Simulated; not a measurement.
## Run report: SiH$_{2}$S$_{2}$BrCl, single-point calculation

SiH$_{2}$S$_{2}$BrCl, computed with RKS BHLYP-d4/def2-SVPD.

Some settings of this run were made unusual or wrong on purpose. The geometry comes from this level: PBE0-D4/def2-TZVP.

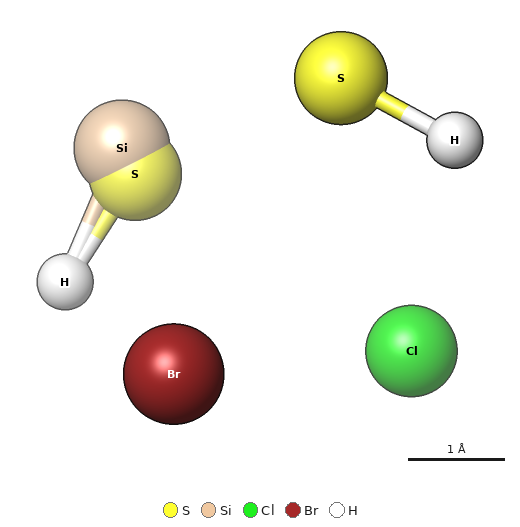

Figure 1. The input geometry (ball-and-stick view, seen at a tilt). Sticks are drawn by distance; a stretched bond gets none, so the picture shows separate pieces.

## Input file
```yaml
crystal:
  periodic: [false, false, false]
  atoms:
    - {symbol: S, position_ang: [-1.314122, 0.690232, 1.359744]}
    - {symbol: Si, position_ang: [1.287665, -1.337082, 1.238630]}
    - {symbol: S, position_ang: [1.237665, -1.337082, 0.938630]}
    - {symbol: Cl, position_ang: [-1.025031, -0.837812, -1.659824]}
    - {symbol: Br, position_ang: [1.206780, 1.581842, -1.044015]}
    - {symbol: H, position_ang: [-2.290553, 1.016319, 0.403837]}
    - {symbol: H, position_ang: [2.267725, -1.250196, 0.078678]}
basis:
  gaussian: {orbitals: def2-SVPD}
hamiltonian: {xc: {name: BHLYP}, dispersion: d4, pseudopotentials: {relativity: scalar}}
output: {forces: true}
```

Command:
```bash
dft run in.yaml --threads 4 --pin off --events-out ev --progress --plain --max-ram 10444MiB
```

## Output
```
Functional definition: BHLYP
  name "BHLYP"
  cite "Becke, J. Chem. Phys. 98, 1372 (1993) doi:10.1063/1.464304"
  cite "Becke, Phys. Rev. A 38, 3098 (1988) doi:10.1103/PhysRevA.38.3098"
  cite "Lee, Yang & Parr, Phys. Rev. B 37, 785 (1988) doi:10.1103/PhysRevB.37.785"
  parameter a = 0.5
  exchange = (1 - a)*b88_x + a*exact_x
  correlation = lyp_c
1529 factors; integrals over basis functions are off by at most 1.0e-3 eV
mean field evaluation 1: about -110617.2173 eV, gradient 7.8e1 eV
mean field evaluation 2: about -110482.2768 eV, gradient 1.6e2 eV
mean field evaluation 4: about -110588.7007 eV, gradient 8.3e1 eV
mean field evaluation 8: about -110625.7441 eV, gradient 1.1e0 eV
mean field evaluation 16: about -110626.2129 eV, gradient 1.2e-5 eV
mean field evaluation 32: about -110625.5844 eV, gradient 6.0e0 eV
a density is far from that of the atoms, so the factors are made again for it
1582 factors; integrals over basis functions are off by at most 7.1e-4 eV
mean field -110626.21296681 eV, -4065.4383413899 hartree, gradient 1.3e-5 eV, S^2 0.000000; 0 other end points of the search recorded, 0 dependent functions left out
the calculation of the forces begins
reference -110626.21314739 eV, -4065.4383480262 hartree; 50, 50 occupied and 112, 112 virtual orbitals, 1582 factors
Total energy: -110626.69813466 eV, -4065.4561709794 hartree
Relativity: scalar
Atom 0 at    -1.314122     0.690232     1.359744 Å, force    -0.105903     0.426746    -1.453732 eV/Å
Atom 1 at     1.287665    -1.337082     1.238630 Å, force  2590.600869     1.307735 15540.420971 eV/Å
Atom 2 at     1.237665    -1.337082     0.938630 Å, force -2594.465238    -0.652746 -15539.151334 eV/Å
Atom 3 at    -1.025031    -0.837812    -1.659824 Å, force     0.762704     0.141310     0.654760 eV/Å
Atom 4 at     1.206780     1.581842    -1.044015 Å, force    -0.571014    -0.868432     0.871500 eV/Å
Atom 5 at    -2.290553     1.016319     0.403837 Å, force     1.042549    -0.630145     0.979359 eV/Å
Atom 6 at     2.267725    -1.250196     0.078678 Å, force     2.736034     0.275532    -2.321523 eV/Å
Dipole moment:     0.824415    -0.969893     1.351924 e Å
```

## Outcome

| quantity | value |
| --- | --- |
| outcome | converged |
| total energy | −110626.6981 eV |
| mean-field energy | −110626.2131 eV |
| dispersion energy | −0.4850 eV |
| SCF solution under orbital rotations | stable |
| largest force (length of the vector) | 15754.869 eV/Å |
| dipole moment | 8.92 D |
| hardware | 4 threads of Arm Neoverse N1, 23 GiB of memory available, shared host |
| wall time | 37 s (CPU time 2.4 min) |
| peak memory | 0.6 GiB |

This input holds a deliberate fault: two atoms are placed far too close. The program still converged, but the numbers can't be taken as results for the intended system.
